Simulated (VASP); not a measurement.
## Gallium: formation energy of a vacancy on the Ga site

Aim: the formation energy and local structure of a vacancy on the Ga site in Gallium. The start is a cell from a database of measured crystal structures.

Program: VASP 6.6.1. Level of theory: LDA; plane waves and PAW (Ga). Results are calculated unless marked as measured.

**1. The host crystal**

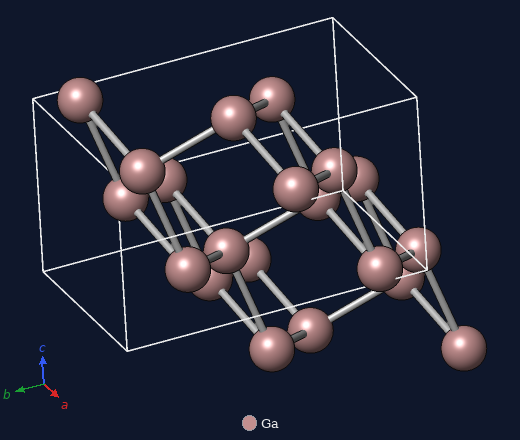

The cell as given, from a free direction (gallium pink). 2×1×1 cells are drawn. This picture shows the conventional cell, with its axes. Some periodic images of atoms are drawn too.

Coordinates:

```xyz
4
Lattice="2.2615 -3.8305 0.0000 2.2615 3.8305 0.0000 0.0000 0.0000 4.5240" Properties=species:S:1:pos:R:3 pbc="T T T"
Ga    2.2615    1.1867    1.8956
Ga    2.2615    2.6438    4.1576
Ga    2.2615   -1.1867    2.6284
Ga    2.2615   -2.6438    0.3664
```

**2. The host at zero pressure**

The later steps need the crystal at this functional's own lattice; a raised cutoff keeps the stress reliable while the cell changes.

Contents of INCAR:

```
SYSTEM = Ga
PREC = Accurate
ENCUT = 350
EDIFF = 1E-06
NELM = 120
ISMEAR = 1
SIGMA = 0.15
LREAL = .FALSE.
ALGO = Normal
GGA = CA
NBANDS = 12
LORBIT = 11
LWAVE = .FALSE.
LCHARG = .FALSE.
KPAR = 4
LASPH = .TRUE.
IBRION = 2
NSW = 40
ISIF = 3
EDIFFG = -0.02
POTIM = 0.4
```

Contents of POSCAR:

```
Ga
1.0
    2.2615000000     -3.8305000000      0.0000000000
    2.2615000000      3.8305000000      0.0000000000
    0.0000000000      0.0000000000      4.5240000000
Ga
4
Direct
    0.3451000000      0.6549000000      0.4190000000
    0.1549000000      0.8451000000      0.9190000000
    0.6549000000      0.3451000000      0.5810000000
    0.8451000000      0.1549000000      0.0810000000
```

Contents of KPOINTS:

```
Automatic mesh
0
Gamma
6 6 5
0 0 0
```

The projector-augmented-wave data sets are Ga (LDA family, release 64).

Launch:

```console
$ mpirun -np 4 vasp_std
```

What it wrote:

```text
[banner, memory and clock lines left out]
running    4 mpi-ranks, on    1 nodes
 distrk:  each k-point on    1 cores,    4 groups
 distr:  one band on    1 cores,    1 groups

 POSCAR found type information on POSCAR Ga
 POSCAR found :  1 types and       4 ions
 LDA part: xc-table for (Slater(with rela. corr.)+CA(PZ))
 , standard interpolation
 POSCAR, INCAR and KPOINTS ok, starting setup
 FFT: planning ... GRIDC
 FFT: planning ... GRID_SOFT
 FFT: planning ... GRID
 WAVECAR not read
 entering main loop
       N       E                     dE             d eps       ncg     rms          rms(c)
DAV:   1     0.157782447433E+02    0.15778E+02   -0.33851E+03   936   0.573E+02
DAV:   2    -0.133200082120E+02   -0.29098E+02   -0.27720E+02  1192   0.878E+01
DAV:   3    -0.145795254908E+02   -0.12595E+01   -0.12478E+01  1196   0.189E+01
DAV:   4    -0.145864211198E+02   -0.68956E-02   -0.68849E-02  1060   0.140E+00
DAV:   5    -0.145864445467E+02   -0.23427E-04   -0.23425E-04  1176   0.742E-02    0.496E+00
DAV:   6    -0.144603758238E+02    0.12607E+00   -0.18094E-02  1060   0.106E+00    0.284E+00
DAV:   7    -0.143889012807E+02    0.71475E-01   -0.39119E-02  1036   0.151E+00    0.221E-01
DAV:   8    -0.143887774441E+02    0.12384E-03   -0.90903E-04  1152   0.176E-01    0.330E-02
DAV:   9    -0.143887799409E+02   -0.24968E-05   -0.43282E-05  1100   0.381E-02    0.140E-02
DAV:  10    -0.143887777377E+02    0.22032E-05   -0.59579E-06  1144   0.129E-02    0.201E-03
DAV:  11    -0.143887777948E+02   -0.57107E-07   -0.98773E-07   576   0.526E-03
   1 F= -.14388778E+02 E0= -.14387976E+02  d E =-.143888E+02
 curvature:   0.00 expect dE= 0.000E+00 dE for cont linesearch  0.000E+00
 trial: gam= 0.00000 g(F)=  0.120E-02 g(S)=  0.639E-01 ort = 0.000E+00 (trialstep = 0.100E+01)
 search vector abs. value=  0.651E-01
 bond charge predicted
       N       E                     dE             d eps       ncg     rms          rms(c)
DAV:   1    -0.144425214221E+02   -0.53744E-01   -0.44918E-01   996   0.344E+00    0.645E-01
DAV:   2    -0.144337758516E+02    0.87456E-02   -0.94604E-03  1112   0.633E-01    0.353E-01
DAV:   3    -0.144288007647E+02    0.49751E-02   -0.71955E-03   972   0.432E-01    0.900E-02
DAV:   4    -0.144288126187E+02   -0.11854E-04   -0.95535E-05  1136   0.630E-02    0.577E-02
DAV:   5    -0.144288090543E+02    0.35644E-05   -0.16377E-05  1056   0.231E-02    0.436E-03
DAV:   6    -0.144288090573E+02   -0.30129E-08   -0.71234E-07   612   0.543E-03
   2 F= -.14428809E+02 E0= -.14427513E+02  d E =-.400313E-01
[... from here on, the cycles between the ionic steps are left out ...]
   3 F= -.14430424E+02 E0= -.14429155E+02  d E =-.416465E-01
   4 F= -.14430412E+02 E0= -.14429150E+02  d E =-.416347E-01
   5 F= -.14430933E+02 E0= -.14429722E+02  d E =-.520416E-03
   6 F= -.14431527E+02 E0= -.14430817E+02  d E =-.111490E-02
   7 F= -.14431797E+02 E0= -.14431222E+02  d E =-.269571E-03
   8 F= -.14432394E+02 E0= -.14432244E+02  d E =-.866400E-03
   9 F= -.14432123E+02 E0= -.14432623E+02  d E =-.595434E-03
  10 F= -.14432559E+02 E0= -.14432681E+02  d E =-.103194E-02
  11 F= -.14432910E+02 E0= -.14433008E+02  d E =-.351180E-03
 trial-energy change:   -0.000351  1 .order   -0.000351   -0.000429   -0.000273
 step:   1.2617(harm=  1.2617)  dis= 0.00341  next Energy=   -14.433151 (dE=-0.591E-03)
 bond charge predicted
       N       E                     dE             d eps       ncg     rms          rms(c)
DAV:   1    -0.144331500388E+02   -0.23952E-03   -0.52963E-03  1052   0.377E-01    0.364E-02
DAV:   2    -0.144331608970E+02   -0.10858E-04   -0.30743E-04  1060   0.101E-01    0.135E-02
DAV:   3    -0.144331526457E+02    0.82513E-05   -0.13349E-05  1096   0.196E-02    0.363E-03
DAV:   4    -0.144331525552E+02    0.90536E-07   -0.27186E-06   896   0.857E-03
  12 F= -.14433153E+02 E0= -.14433206E+02  d E =-.593242E-03
 curvature:  -0.63 expect dE=-0.746E-04 dE for cont linesearch -0.138E-09
 trial: gam= 0.12285 g(F)=  0.605E-04 g(S)=  0.577E-04 ort = 0.453E-06 (trialstep = 0.619E+00)
 search vector abs. value=  0.133E-03
 reached required accuracy - stopping structural energy minimisation
```

It took 16 s on 4 MPI ranks of AMD EPYC 9R45, shared host; peak memory 0.5 GiB; 59 s of CPU time.

Lines that name or quote the potential files are left out of all logs, and their timing lines are given in words.

OUTCAR, selected parts (step 2):

```text
ion  position               nearest neighbor table
   1  0.345  0.655  0.419-   3 2.48   2 2.69   2 2.69   4 2.73   4 2.73   3 2.79   3 2.79
   2  0.155  0.845  0.919-   4 2.48   1 2.69   1 2.69   3 2.73   3 2.73   4 2.79   4 2.79
   3  0.655  0.345  0.581-   1 2.48   4 2.69   4 2.69   2 2.73   2 2.73   1 2.79   1 2.79
   4  0.845  0.155  0.081-   2 2.48   3 2.69   3 2.69   1 2.73   1 2.73   2 2.79   2 2.79

  LATTYP: Found a base centered orthorhombic cell.
 ALAT       =     4.5230000000
 B/A-ratio  =     1.6937873093
 C/A-ratio  =     1.0002210922

 Subroutine GETGRP returns: Found  8 space group operations
 (whereof  4 operations were pure point group operations)

The static configuration has the point symmetry C_2h.
 The point group associated with its full space group is D_2h.

 Found     39 irreducible k-points:

   k-points           NKPTS =     39   k-points in BZ     NKDIM =     39   number of bands    NBANDS=     12

   dimension x,y,z NGX =    28 NGY =   28 NGZ =   28
   dimension x,y,z NGXF=    56 NGYF=   56 NGZF=   56

   ENCUT  =  350.0 eV  25.72 Ry    5.07 a.u.   6.79  6.79  6.90*2*pi/ulx,y,z

   NELECT =      12.0000    total number of electrons

 k-points in reciprocal lattice and weights: Automatic mesh
   0.00000000  0.00000000  0.00000000       0.006
   0.16666667  0.00000000  0.00000000       0.022
   0.33333333 -0.00000000  0.00000000       0.022
   0.50000000 -0.00000000  0.00000000       0.011
   0.16666667  0.16666667  0.00000000       0.011
   0.33333333  0.16666667  0.00000000       0.022
   0.50000000  0.16666667  0.00000000       0.022
  -0.33333333  0.16666667  0.00000000       0.022
  -0.16666667  0.16666667  0.00000000       0.011
[...]
-0.33333333  0.33333333  0.40000000       0.022
   0.50000000  0.50000000  0.40000000       0.011

 average (electrostatic) potential at core
       1 -17.5001       2 -17.5001       3 -17.5001       4 -17.5001

 E-fermi :   2.7132

 k-point     1 :       0.0000    0.0000    0.0000
  band No.  band energies     occupation
    ...
      2      -1.6282      2.00000
      3      -1.2049      2.00000
      4       1.0314      2.00000
      5       1.2975      2.00000
      6       2.0185      2.00000
      7       3.7622     -0.00000
      8       3.8721     -0.00000
      9       3.9285     -0.00000
     10       8.1257      0.00000
     11       8.2823      0.00000
    ...

 k-point     2 :       0.1667    0.0000    0.0000
  band No.  band energies     occupation
    ...
      2      -1.9220      2.00000
      3      -1.0635      2.00000
      4      -1.0153      2.00000
      5       1.3525      2.00000
      6       2.0705      2.00000
      7       3.8003     -0.00000
      8       5.0040     -0.00000
      9       6.1669      0.00000
     10       6.5018      0.00000
     11       7.1249      0.00000
    ...

 k-point     3 :       0.3333   -0.0000    0.0000
  band No.  band energies     occupation
    ...
      2      -4.1219      2.00000
      3      -0.9407      2.00000
      4      -0.6966      2.00000
      5       0.9426      2.00000
      6       1.3002      2.00000
      7       4.3341     -0.00000
      8       4.5507     -0.00000
      9       6.1312      0.00000
     10       6.9189      0.00000
     11       7.9046      0.00000
    ...

  Total       -0.0364127      0.0615472     -0.0295022      0.0000000     -0.0000000      0.0000000
  in kB       -0.7859158      1.3284080     -0.6367624      0.0000000     -0.0000000      0.0000000
  external PRESSURE =      -0.0314234 kB  Pullay stress =       0.0000000 kB

  energy-cutoff  :      350.00
  volume of cell :       74.23
      direct lattice vectors                 reciprocal lattice vectors
     2.200133332 -3.753776878 -0.000000000     0.227258954 -0.133199179 -0.000000000
     2.200133332  3.753776878  0.000000000     0.227258954  0.133199179  0.000000000
     0.000000000 -0.000000000  4.494068466     0.000000000 -0.000000000  0.222515524

 POSITION                                       TOTAL-FORCE (eV/Angst)
 -----------------------------------------------------------------------------------
      2.20013      1.16896      1.87449         0.000000     -0.007534     -0.018315
      2.20013      2.58481      4.12153         0.000000      0.007534     -0.018315
      2.20013     -1.16896      2.61958         0.000000      0.007534      0.018315
      2.20013     -2.58481      0.37254         0.000000     -0.007534      0.018315
 -----------------------------------------------------------------------------------
    total drift:                                0.000000      0.000000      0.000000

  FREE ENERGIE OF THE ION-ELECTRON SYSTEM (eV)
  ---------------------------------------------------
  free  energy   TOTEN  =       -14.4331525552 eV

  energy  without entropy=      -14.4333121365  energy(sigma->0) =      -14.43320575

 reached required accuracy - stopping structural energy minimisation

 total charge
# of ion       s       p       d       tot
------------------------------------------
    1        1.173   1.131   0.092   2.396
    2        1.173   1.131   0.092   2.396
    3        1.173   1.131   0.092   2.396
    4        1.173   1.131   0.092   2.396
--------------------------------------------------
tot          4.691   4.525   0.368   9.583

[... 3 further parts left out ...]
```

The k-mesh is coarse for a metal. The data set Ga keeps the semicore shell frozen, which is cheaper and a little less accurate. The run keeps the 8 symmetry operations of its start, so it cannot find a distortion of lower symmetry.

The steps of the relaxation:

```tsv
step	energy less that of the first step (eV)	largest force (eV/Å)	pressure (GPa)	volume (Å³)
1	0.0000	0.0881	-3.04	78.38
2	-0.0400	0.0467	-0.64	75.06
3	-0.0416	0.0381	0.00	74.30
4	-0.0416	0.0372	0.08	74.22
5	-0.0422	0.0208	0.07	74.21
6	-0.0427	0.0661	0.07	74.18
7	-0.0430	0.0667	0.06	74.19
8	-0.0436	0.0687	0.02	74.22
9	-0.0433	0.0747	-0.04	74.28
10	-0.0438	0.0703	-0.01	74.24
11	-0.0441	0.0488	-0.01	74.24
12	-0.0444	0.0198	0.00	74.23
```

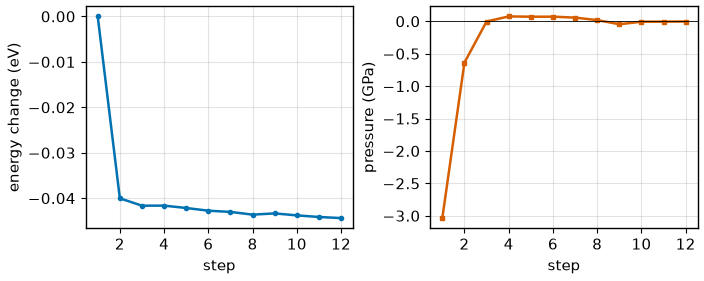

Energy and pressure along the relaxation.

```tsv
conventional cell, symmetrised	before	after	change
a (Å)	4.523	4.400	-2.7 %
b (Å)	7.661	7.508	-2.0 %
c (Å)	4.524	4.494	-0.7 %
volume (Å³/atom)	19.59	18.56	-5.3 %
```

The atoms that moved most (Å, as changes of fractional coordinates times the final cell):

```tsv
atom	dx	dy	dz	length
Ga2	0.000	-0.006	-0.009	0.010
Ga3	0.000	-0.006	0.009	0.010
Ga4	0.000	0.006	0.009	0.010
Ga1	0.000	0.006	-0.009	0.010
```

Final coordinates:

```xyz
4
Lattice="2.2001 -3.7538 0.0000 2.2001 3.7538 0.0000 0.0000 0.0000 4.4941" Properties=species:S:1:pos:R:3 pbc="T T T"
Ga    2.2001    1.1690    1.8745
Ga    2.2001    2.5848    4.1215
Ga    2.2001   -1.1690    2.6196
Ga    2.2001   -2.5848    0.3725
```

Numbers from this step:

```
electronic cycles       : 59
electrons               : 12
free energy (TOTEN)     : -14.43 eV
energy at zero smearing : -14.43 eV
Fermi energy            : 2.713 eV
metallic                : yes
```

The run ended after 12 ionic steps, 0.044 eV below its first step, once forces and stress met EDIFFG = -0.02.

**3. Relax the host again, on a new basis**

The volume changed by more than 5 %, so the plane waves of the start no longer fit; a second relaxation removes that error.

Changes to INCAR since step 2:

```diff
@@ -17,3 +17,3 @@
 IBRION = 2
-NSW = 40
+NSW = 30
 ISIF = 3
```

Contents of POSCAR:

```
Ga
1.0
    2.2001333317     -3.7537768778      0.0000000000
    2.2001333317      3.7537768778      0.0000000000
    0.0000000000      0.0000000000      4.4940684660
Ga
4
Direct
    0.3442952132      0.6557047868      0.4171032967
    0.1557047868      0.8442952132      0.9171032967
    0.6557047868      0.3442952132      0.5828967033
    0.8442952132      0.1557047868      0.0828967033
```

KPOINTS is that of step 2.

Launch:

```console
$ mpirun -np 4 vasp_std
```

What it wrote:

```text
[... set-up lines as in an earlier step ...]
 entering main loop
       N       E                     dE             d eps       ncg     rms          rms(c)
DAV:   1     0.158265654249E+02    0.15827E+02   -0.33738E+03   936   0.575E+02
DAV:   2    -0.135335663598E+02   -0.29360E+02   -0.28147E+02  1204   0.920E+01
DAV:   3    -0.146602519133E+02   -0.11267E+01   -0.11115E+01  1204   0.182E+01
DAV:   4    -0.146669227572E+02   -0.66708E-02   -0.66563E-02  1036   0.126E+00
DAV:   5    -0.146669519545E+02   -0.29197E-04   -0.29194E-04  1196   0.687E-02    0.543E+00
DAV:   6    -0.145170069651E+02    0.14994E+00   -0.20144E-02  1028   0.115E+00    0.311E+00
DAV:   7    -0.144332518607E+02    0.83755E-01   -0.41869E-02  1028   0.163E+00    0.231E-01
DAV:   8    -0.144330814203E+02    0.17044E-03   -0.84589E-04  1152   0.173E-01    0.390E-02
DAV:   9    -0.144330855209E+02   -0.41006E-05   -0.40881E-05  1108   0.374E-02    0.119E-02
DAV:  10    -0.144330835339E+02    0.19871E-05   -0.48042E-06  1132   0.118E-02    0.178E-03
DAV:  11    -0.144330835528E+02   -0.18989E-07   -0.75591E-07   592   0.462E-03
   1 F= -.14433084E+02 E0= -.14433137E+02  d E =-.144331E+02
 curvature:   0.00 expect dE= 0.000E+00 dE for cont linesearch  0.000E+00
 trial: gam= 0.00000 g(F)=  0.606E-04 g(S)=  0.565E-04 ort = 0.000E+00 (trialstep = 0.100E+01)
 search vector abs. value=  0.117E-03
 reached required accuracy - stopping structural energy minimisation
```

Elapsed: 3 s, on 4 MPI ranks; peak memory 0.46 GiB; 9.5 s of CPU time.

OUTCAR, selected parts (step 3):

```text
  LATTYP: Found a base centered orthorhombic cell.
 ALAT       =     4.4002666634
 B/A-ratio  =     1.7061588149
 C/A-ratio  =     1.0213172996

 Found     39 irreducible k-points:

   ENCUT  =  350.0 eV  25.72 Ry    5.07 a.u.   6.64  6.64  6.86*2*pi/ulx,y,z

   NELECT =      12.0000    total number of electrons

 E-fermi :   2.7131

 k-point     1 :       0.0000    0.0000    0.0000
  band No.  band energies     occupation
    ...
      2      -1.6283      2.00000
      3      -1.2049      2.00000
      4       1.0313      2.00000
      5       1.2975      2.00000
      6       2.0184      2.00000
      7       3.7622     -0.00000
      8       3.8720     -0.00000
      9       3.9284     -0.00000
     10       8.1258      0.00000
     11       8.2822      0.00000
    ...

 k-point     2 :       0.1667   -0.0000    0.0000
  band No.  band energies     occupation
    ...
      2      -1.9221      2.00000
      3      -1.0636      2.00000
      4      -1.0153      2.00000
      5       1.3524      2.00000
      6       2.0704      2.00000
      7       3.8003     -0.00000
      8       5.0039     -0.00000
      9       6.1669      0.00000
     10       6.5017      0.00000
     11       7.1249      0.00000
    ...

  Total       -0.0352922      0.0617411     -0.0282867      0.0000000     -0.0000000      0.0000000
  in kB       -0.7617314      1.3325947     -0.6105279      0.0000000     -0.0000000      0.0000000
  external PRESSURE =      -0.0132215 kB  Pullay stress =       0.0000000 kB

  energy-cutoff  :      350.00
  volume of cell :       74.23
      direct lattice vectors                 reciprocal lattice vectors
     2.200133332 -3.753776878  0.000000000     0.227258954 -0.133199179  0.000000000
     2.200133332  3.753776878  0.000000000     0.227258954  0.133199179  0.000000000
     0.000000000  0.000000000  4.494068466     0.000000000  0.000000000  0.222515524

 POSITION                                       TOTAL-FORCE (eV/Angst)
 -----------------------------------------------------------------------------------
      2.20013      1.16896      1.87449         0.000000     -0.007552     -0.018311
      2.20013      2.58481      4.12153         0.000000      0.007552     -0.018311
      2.20013     -1.16896      2.61958         0.000000      0.007552      0.018311
      2.20013     -2.58481      0.37254         0.000000     -0.007552      0.018311
 -----------------------------------------------------------------------------------
    total drift:                               -0.000000      0.000000      0.000000

  FREE ENERGIE OF THE ION-ELECTRON SYSTEM (eV)
  ---------------------------------------------------
  free  energy   TOTEN  =       -14.4330835528 eV

  energy  without entropy=      -14.4332425426  energy(sigma->0) =      -14.43313655

 total charge
# of ion       s       p       d       tot
------------------------------------------
    1        1.173   1.131   0.092   2.396
    2        1.173   1.131   0.092   2.396
    3        1.173   1.131   0.092   2.396
    4        1.173   1.131   0.092   2.396
--------------------------------------------------
tot          4.690   4.525   0.368   9.583

[... 5 parts as in an earlier step ...]

[... 7 further parts left out ...]
```

CONTCAR:

```
Ga
   1.00000000000000
     2.2001333317000000   -3.7537768778000000    0.0000000000000000
     2.2001333317000000    3.7537768778000000    0.0000000000000000
     0.0000000000000000    0.0000000000000000    4.4940684659999999
  Ga
     4
Direct
     0.3442952131999988    0.6557047868000012    0.4171032966999988
     0.1557047868000012    0.8442952131999988    0.9171032966999988
     0.6557047868000012    0.3442952131999988    0.5828967033000012
     0.8442952131999988    0.1557047868000012    0.0828967033000012
```

Little changed from the start: no atom moved by 0.005 Å and no cell edge by 0.1 %.

Numbers from this step:

```
electronic cycles : 11
```

The start already met the threshold, so nothing moved.

(Part 1 of 3 ends here.)

[Lines on the potential files, build, host, timing and source positions are cut from VASP's logs without a mark.]

[Logs are printed without paths, hosts, clocks, repeated set-up lines and the standing remarks that a program may print on its own settings, such as how far it seeks lower states.]

[Hosts, paths, dates, database ids (printed as entryN), source tags and the programs' standing remarks are cut or masked in the printed files.]

[Runs that stopped without an error message from VASP are left out.]

[In band tables of VASP the shares of atoms and orbitals are scaled to a sum of 1 inside the atoms' spheres.]
